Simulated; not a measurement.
# How HfO₂ refracts light

HfO₂, cubic, space group Fm3̄m (No. 225), a = 5.115 Å. The response was computed with PBE and spin–orbit coupling, from independent transitions between the bands, on a mesh of 10 × 10 × 10 k-points, with Gaussian lines of 0.17 eV full width. The curves follow from the dielectric function.

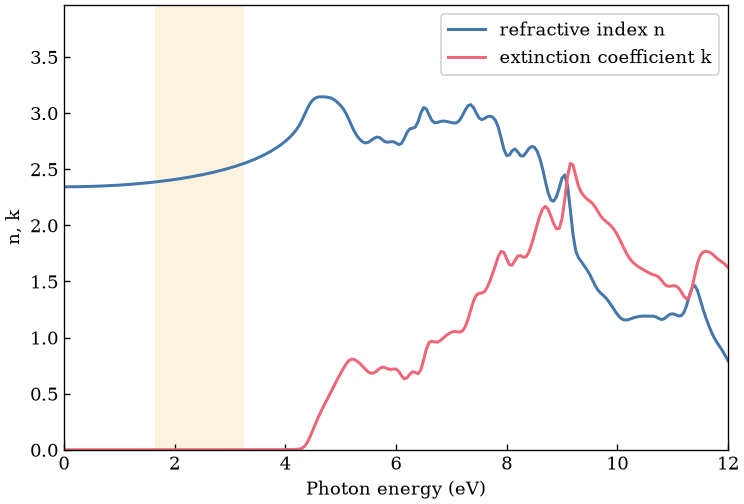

Far below the gap n is 2.34, and at 3 eV it has grown to 2.51. The smallest vertical gap on the mesh is 3.72 eV. k, which sets how fast the wave dies away, is largest at 9.2 eV (2.55). Visible light is shaded. All of it lies below the calculated gap, so a perfect crystal would be colourless at this level.

Small bumps, above all near the onset, can be left over from the k-mesh. Excitons, which would raise the index near the gap, are left out. Local fields are left out too. Since PBE tends to underestimate gaps, a measured index is probably lower. As a pure bulk crystal this form is stable only at raised temperature.

Run time: 74 s on 4 threads of Arm Neoverse V1, shared host (SCF and optical response, PBE, spin-orbit, HfO2, 3 atoms, k-mesh 8×8×8, cutoff 420 eV, dense mesh 10×10×10).
